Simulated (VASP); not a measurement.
## LaSi3Ir: free energy less that at the narrowest width against fermi-Dirac width σ, fitted and tested on a withheld row

System: LaSi3Ir, 1 La, 3 Si and 1 Ir in the cell, space group I4mm. From the study “LaSi3Ir: convergence with the k-mesh and smearing”.

Method: convergence of r2SCAN results with the smearing; plane waves and PAW (VASP 6.6.1).

One cell and one 7×7×7 mesh.

Computed values, one withheld:

```csv
Fermi-Dirac width σ (eV),free energy less that at the narrowest width (meV/atom)
0.01,0.0
0.05,-1.0
0.1,-4.5
0.2,?
0.5,-134.8
```

Fit the rows given and predict the free energy less that at the narrowest width at fermi-Dirac width σ = 0.2 eV.

**Law.** In a metal whose density of states N is smooth at the Fermi level, smearing lowers the free energy by π² N σ²/6; the slope and curvature of N add a term in σ⁴, so the fit is a parabola in s = σ². In symbols, F = c0 + c1 s + c2 s², with free energy less that at the narrowest width in meV/atom.

**Fit.** Least squares on 4 rows gives c0 = 0.084399, c1 = -453.706 and c2 = -343.325.

```csv
Fermi-Dirac width σ (eV),s,computed,fit,computed − fit
0.01,1.000e-4,0.0,0.04,-0.04
0.05,0.0025,-1.0,-1.05,0.05
0.1,0.01,-4.5,-4.49,-0.01
0.5,0.25,-134.8,-134.80,0.00
```

The linear term gives N = 0.28 states per eV and atom, an average over the width; on a finite mesh the narrowest widths see single levels, not a smooth N.

**Prediction.** At fermi-Dirac width σ = 0.2 eV, s = 0.04, so the law predicts -18.61 meV/atom. The computed value is -19.1 meV/atom, 0.49 below the prediction. The row lies between fitted rows, so this is an interpolation.

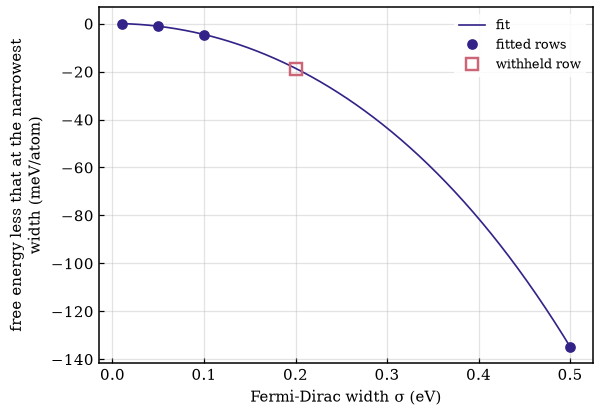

The rows, the fitted law and the withheld row.

Measured cost of this study's runs, whether or not they are used above (VASP, SCF, r2SCAN, LaSi3Ir, 5 atoms, cutoff 400 eV), all on 4 MPI ranks of Intel Xeon Platinum 8488C (Sapphire Rapids), shared host:

| k-mesh | runs | wall time |
| --- | --- | --- |
| 2×2×2 | 1 | 14 s |
| 3×3×3 | 1 | 40 s |
| 4×4×4 | 1 | 27 s |
| 5×5×5 | 1 | 37 s |
| 7×7×7 | 12 | 49 to 81 s each |
| 9×9×9 | 1 | 82 s |
| 11×11×11 | 1 | 3.1 min |

[Lines on the potential files, build, host, timing and source positions are cut from VASP's logs without a mark.]

[Logs are printed without paths, hosts, clocks, repeated set-up lines and the standing remarks that a program may print on its own settings, such as how far it seeks lower states.]

[Hosts, paths, dates, database ids (printed as entryN), source tags and the programs' standing remarks are cut or masked in the printed files.]

[A measured line is paired with the nearest computed mode of its activity, which favours agreement.]

[In band tables of VASP the shares of atoms and orbitals are scaled to a sum of 1 inside the atoms' spheres.]
